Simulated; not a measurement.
## Single-point calculation of SnO2

The run: single-point calculation of SnO2 (I4₁/amd, 6 atoms in the cell). Method and program: DFT LDA, scalar-relativistic, plane waves, PAW, PAW set soft_1, no spin polarisation.

The structure derives from a Materials Project entry. Figures and captions count atoms from 1; the log counts them from 0 in places.

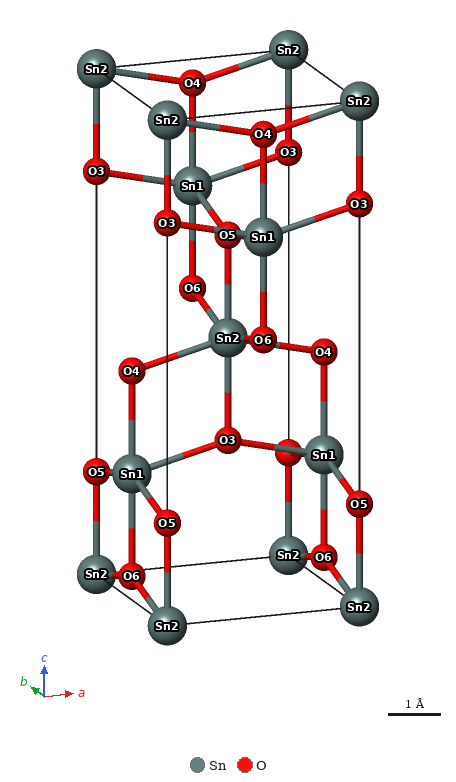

Figure 1. The input geometry (ball-and-stick view of the cell 2 times as large as that of the calculation, set on its symmetry axes, seen slightly off an axis; atoms are numbered from 1 in the order of the input). An atom can appear more than once, as a periodic image. Near neighbours in the periodic cell (some may lie outside the picture): Sn has 6 O at 2.04 to 2.07 Å; O has 3 Sn at 2.04 to 2.07 Å.

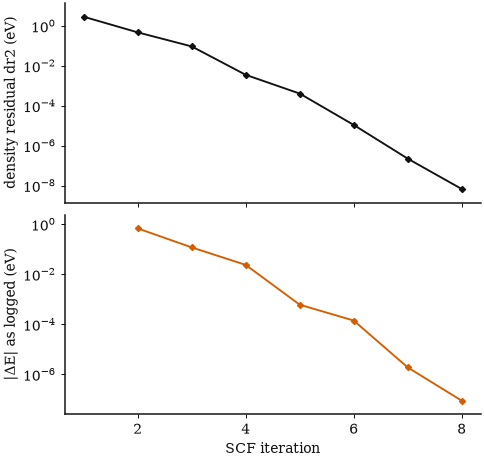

Figure 2. Convergence of the self-consistent field: density residual dr2 and size of the energy change against the SCF iteration. The residual falls at every step.

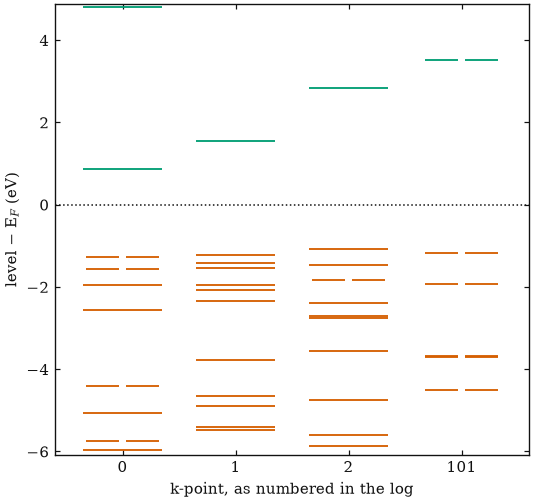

Figure 3. Kohn–Sham levels near the Fermi level (dotted) at the few k-points that the log prints; levels within 0.02 eV of each other stand side by side. Among these points the highest filled and lowest empty levels are 1.96 eV apart; the gap on the full mesh, 1.76 eV, has an edge at a point that isn't printed.

The input that produced these results follows, with the program's output.

## Input
```yaml
crystal:
  lattice:
    - [-1.984951633, 1.984951633, 5.0876986906]
    - [1.984951633, -1.984951633, 5.0876986906]
    - [1.984951633, 1.984951633, -5.0876986906]
  atoms:
    - { symbol: Sn, position: [0.75, 0.25, 0.5] }
    - { symbol: Sn, position: [0.0, 0.0, 0.0] }
    - { symbol: O, position: [0.7970017034, 0.7970017034, 0.0] }
    - { symbol: O, position: [0.9529982966, 0.4529982966, 0.5] }
    - { symbol: O, position: [0.2029982966, 0.2029982966, 0.0] }
    - { symbol: O, position: [0.5470017034, 0.0470017034, 0.5] }
basis:
  ecutwfc: 520.0
kpoints:
  mp_grid: { grid: [10, 10, 10] }
hamiltonian:
  xc: lda
  pseudopotentials: { kind: paw, paw: { folder: soft_1 } }
scf:
  occupations: { method: gaussian, width: 0.05 }
output:
  forces: true
  stress: true
  eigenvalues: true
```

Launched with:
```bash
dft run input.yaml --threads 2 --pin off --max-ram 4096MiB --backend cpu --events-out ev --progress --plain --runs-dir out
```

## What the program printed
```
Warning: [file] the record states the generating functional pbe (its physics header spells it `PBE`), which answers neither for hamiltonian.xc's functional nor for the lda family's — results may be inconsistent (PPs are generated against a specific XC)
Warning: [file] the record states the generating functional pbe (its physics header spells it `PBE`), which answers neither for hamiltonian.xc's functional nor for the lda family's — results may be inconsistent (PPs are generated against a specific XC)
basis.fft_grid_basis auto: the FFT boxes are laid along the combinations [[1, 0, 1], [0, 1, 1], [0, 0, 1]] of the cell's own vectors, 3.970, 3.970 and 5.811 Å long. The dense box has 30×30×45 points. Along the cell's own vectors, as sized, it would have 45×45×45, 2.25 times as many. Of the 16 symmetry operations that the crystal satisfies within crystal.symmetry.tolerance (time reversal apart; of a slab, those that keep its plane) the dense box along the cell's own vectors carries 16, and the one as laid loses 12 of those. basis.fft_grid_basis: typed keeps the cell's own vectors: state it where this run's energies or levels are differenced outside the engine with another run's, or held beside a run that keeps those vectors.
Engine: dft, aarch64-unknown-linux-gnu
Pseudopotentials: kind: paw
Pseudopotential: Sn, paw, valence charge 14, recommended cutoff 420 eV (normal), [file]
Pseudopotential: O, paw, valence charge 6, recommended cutoff 420 eV (normal), [file]
Functional definition: SPW92
  exchange = slater_x
  correlation = pw_c
Crystal: 6 atoms, lattice volume = 80.183 Å³
Basis set: ecut = 520 eV, 2163 PW (Γ), FFT grids on a1+a3, a2+a3, a3
Bands: 32, of which v1, the nominal top of the filled ones, is band 26 counted from 1 (25 counted from 0)
Symmetry: 16 space group operations
Space group: I41/amd (ITA 141), of the structure as read, at distance tolerance 4.3e-5 Å
k-points: 102 of 1000
Non-local potential: Sn, projectors of the file, l = 0: 2, l = 1: 2, l = 2: 2, l = 3: 1
Non-local potential: O, projectors of the file, l = 0: 2, l = 1: 2, l = 2: 1
PAW form: soft (Blöchl's): semilocal exchange-correlation on the pseudo side does not see the compensation charge
PAW frozen core: Sn, regenerated for the run's functional, and the local potential with it (the file was generated under x = pbe(κ = 0.804, μ = 0.2195149727645171), c = pbe(β = 0.06672455060314922))
PAW frozen core: O, regenerated for the run's functional, and the local potential with it (the file was generated under x = pbe(κ = 0.804, μ = 0.2195149727645171), c = pbe(β = 0.06672455060314922))
PAW one-centre angular grid: Sn, 590 points (default); XC on 64 Gauss nodes
PAW one-centre angular grid: O, 110 points (default); XC on 64 Gauss nodes
Initial density: superposition of atomic densities (chi_scale 0.1, normalization cell, long waves kept (reshape's long-wave potential 0.01 eV rms))
Initial wavefunctions: pseudopotential atomic-orbital guess
Functional: x = slater, c = lda
SCF iter   1: F=—  HF=-13980.840290 eV  |F-HF|=—  |Δ(HF+E_count)|=         —  Δρ=6.63e-2  dr2=2.89e0  ethr=3.10e-3  ⟨swp⟩=6.1  Hψ=15093  notcnv=0  defer=2
preconditioner: auto → Resta (q_TF=auto, 2.538 Å⁻¹)  ε∞=3.3  [insulator: Δε(μ)=2.179 eV  Ē_g=19.742 eV  σ=0.050 eV  W_gap=1.00  n_scr=24 (ndim 8)  ℏωp=29.9 eV  f_vac=0.048  D(μ)=0.00/eV (n_scr^D=0)  ε∞_Penn≈3.3]
SCF iter   2: F=—  HF=-13980.163294 eV  |F-HF|=—  |Δ(HF+E_count)|=   6.77e-1  Δρ=3.21e-2  dr2=4.76e-1  ethr=3.10e-3  ⟨swp⟩=3.0  Hψ=7140  notcnv=0  defer=191
SCF iter   3: F=—  HF=-13980.045146 eV  |F-HF|=—  |Δ(HF+E_count)|=   1.18e-1  Δρ=1.04e-2  dr2=9.40e-2  ethr=9.15e-4  ⟨swp⟩=3.0  Hψ=6089  notcnv=0  defer=89
automatic band count: iteration 3 solves 31 bands in place of 32: the levels show a gap, and the empty bands left out lie too high to hold charge; the band table lists the bands solved (type scf.n_extra_bands for more)
SCF iter   4: F=—  HF=-13980.021518 eV  |F-HF|=—  |Δ(HF+E_count)|=   2.36e-2  Δρ=2.07e-3  dr2=3.54e-3  ethr=1.81e-4  ⟨swp⟩=2.0  Hψ=4493  notcnv=0  defer=89
SCF iter   5: F=—  HF=-13980.022124 eV  |F-HF|=—  |Δ(HF+E_count)|=   6.06e-4  Δρ=7.07e-4  dr2=4.07e-4  ethr=6.80e-6  ⟨swp⟩=2.4  Hψ=4278  notcnv=0  defer=89
SCF iter   6: F=—  HF=-13980.022266 eV  |F-HF|=—  |Δ(HF+E_count)|=   1.41e-4  Δρ=1.38e-4  dr2=1.09e-5  ethr=7.82e-7  ⟨swp⟩=2.8  Hψ=4870  notcnv=0  defer=89
SCF iter   7: F=—  HF=-13980.022268 eV  |F-HF|=—  |Δ(HF+E_count)|=   1.89e-6  Δρ=1.78e-5  dr2=2.23e-7  ethr=2.10e-8  ⟨swp⟩=2.0  Hψ=4492  notcnv=0  defer=89
SCF iter   8: F=-13980.022268 eV  HF=-13980.022268 eV  |F-HF|=1.06e-10  |Δ(HF+E_count)|=   8.86e-8  Δρ=2.83e-6  dr2=6.71e-9  ethr=1.92e-10  ⟨swp⟩=10.8  Hψ=15352  notcnv=0
SCF 1 converged in 8 iterations: F = -13980.022268 eV  dr2 = 6.71e-9
  greatest PAW one-centre occupation: 0.997 electrons in one spin orbital (limit 2), on the Sn atom at site 1 (counted from 0), in its partial waves of l = 2
SCF converged after 8 iterations
Free energy (F): -13980.022268 eV
Harris-Foulkes:  -13980.022268 eV  (|F-HF|=1.06e-10)
Internal energy: -13980.022268 eV  (E = F + TS)
E sigma→0 (E₀):  -13980.022268 eV
Fermi energy:    7.818309 eV
--- Per-component energies (eV) ---
  E_band       = -220.438641
  E_kinetic    = 1016.115939
  E_local      = -3840.410890  (includes V_loc(G=0)·N_el)
  E_nonlocal   = 519.148230
  E_hartree    = 1724.505825
  E_xc         = -529.328120
  E_vxc        = -522.271595  (∫ρ·V_xc dr)
  E_paw        = -9067.950388  (= ΣΔE_a)
  E_vpaw       = -842.032645  (= ΣTr[D̂ρ^β])
  E_aug_tail   = 0.001076  (compensation charges beyond the density's cutoff)
  E_ewald      = -3803.341409
  E_core_change = 1.237468  (= ΣΔE_core)
  E_smearing   = -0.000000  (= −TS)
  E_closure    = -0.000000  (closes the sum)
  Σ components = -13980.022268   (vs F -13980.022268, Δ=0.00e0)
--- Forces (eV/Å), atoms counted from 1 ---
  atom   1  Sn     0.00000000     0.00000000    -0.00000000
  atom   2  Sn    -0.00000000     0.00000000     0.00000000
  atom   3  O     -0.00000000     0.00000000    -0.00092043
  atom   4  O      0.00000000     0.00000000     0.00092043
  atom   5  O     -0.00000000     0.00000000     0.00092043
  atom   6  O      0.00000000    -0.00000000    -0.00092043
  max |Σ_I F_I| component: 2.17e-18 eV/Å
--- Stress (GPa, compression-positive) ---
        0.010139      -0.000000       0.000000
       -0.000000       0.010139      -0.000000
        0.000000      -0.000000       0.017138
  P = ⅓ Tr σ = 0.0125 GPa (0.125 kbar)
--- Band table (eV; the first three rows and the last of 102) ---
  k-point 0: bands = ["-13.3577", "-13.3316", "-13.1842", "-12.6161", "-12.4926", "-12.4926", "-12.3298", "-12.3176", "-12.3176", "-12.2824", "-11.3815", "-8.5163", "-7.7581", "-7.4778", "1.8579", "2.0687", "2.0687", "2.7612", "3.4090", "3.4090", "5.2677", "5.8680", "6.2613", "6.2613", "6.5447", "6.5447", "8.6961", "12.6179", "16.0624", "16.6443", "16.7189"]
  k-point 1: bands = ["-13.3376", "-13.2857", "-13.1403", "-12.6447", "-12.4952", "-12.4847", "-12.3320", "-12.3317", "-12.3234", "-12.2841", "-11.2461", "-8.6042", "-7.7833", "-7.6556", "0.7982", "2.3419", "2.4145", "2.9281", "3.1683", "4.0478", "5.4854", "5.7479", "5.8741", "6.2897", "6.3902", "6.6022", "9.3588", "12.6855", "16.2719", "16.6805", "16.7003"]
  k-point 2: bands = ["-13.2826", "-13.1559", "-13.0156", "-12.7228", "-12.5039", "-12.4626", "-12.3448", "-12.3392", "-12.3367", "-12.2915", "-10.8828", "-8.8397", "-8.1077", "-7.8804", "-0.1753", "1.9401", "2.2078", "3.0614", "4.2637", "5.0516", "5.1227", "5.4234", "5.9832", "5.9856", "6.3636", "6.7329", "10.6506", "12.9323", "16.5111", "16.6246", "16.7055"]
  k-point 101: bands = ["-13.5221", "-13.5221", "-12.6810", "-12.6810", "-12.5382", "-12.5382", "-12.3062", "-12.3062", "-12.2676", "-12.2676", "-10.4664", "-10.4664", "-7.1513", "-7.1513", "1.6600", "1.6600", "3.3012", "3.3012", "4.1086", "4.1086", "4.1340", "4.1340", "5.8945", "5.8945", "6.6526", "6.6526", "11.3354", "11.3354", "14.4041", "14.4041", "18.9403"]
```

## Key numbers

```csv
quantity,value
outcome,converged
space group (tolerance 0.01 Å),I4₁/amd (141)
electrons treated,52
free energy,−13980.0223 eV
Fermi energy,7.818 eV
gap on the k-point mesh,1.76 eV
pressure,0.01 GPa
largest force (length of the vector),0.001 eV/Å
hardware,"2 threads of Arm Neoverse V1, 24 GiB of memory available, shared host"
wall time,11 s (CPU time 22 s)
peak memory,0.51 GiB
```

## Notes

The program warns: the PAW datasets were made with another functional.
